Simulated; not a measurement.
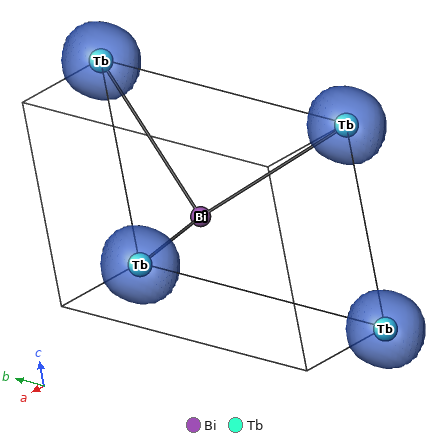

TbBi. Isosurface of the spin density (up minus down) at +1 e/Å³ (blue), seen at an oblique angle. Sticks mark near contacts.

Space group P1; changed on purpose from its base cell (atoms moved at random by about 0.05 A); computed pressure about 3 GPa in this cell; the SCF solution may not be the lowest one; no Hubbard U on the f states and no spin–orbit coupling; the program warned that an open shell was started evenly filled; spin-polarised.

Computed with an electronic-structure code, the program Kohn-Sham DFT of a periodic cell, PBE, built-in PAW.

Core electrons are frozen (PAW), and the valence fields are smoothed inside the atomic spheres.

```xyz
2
Lattice="-3.1400 0.0000 -3.1400 -3.1400 3.1400 0.0000 0.0000 3.1400 -3.1400" Properties=species:S:1:pos:R:3 pbc="T T T"
Bi   -3.1787    3.1446   -3.0849
Tb   -3.1653    6.2497   -3.1721
```

Q: Which atoms carry the moments, and with what signs?

A: The spin density sits on Tb: +5.8 μB in one cell of 2 atoms: parallel moments, as they must be, since the calculation's own cell holds one magnetic site. The cell of the calculation (2 atoms) carries 5.9 μB of net spin moment.

Timing: the PBE single point behind this (2 atoms in its input) took 67 s on 2 threads of Arm Neoverse V1, with a peak memory of 0.66 GiB. Launch command: `dft run input.yaml --threads 2 --pin off --max-ram 5120MiB --backend cpu --events-out ev --progress --plain --runs-dir out`. The host was shared, so the time is rough. The program was a development build.
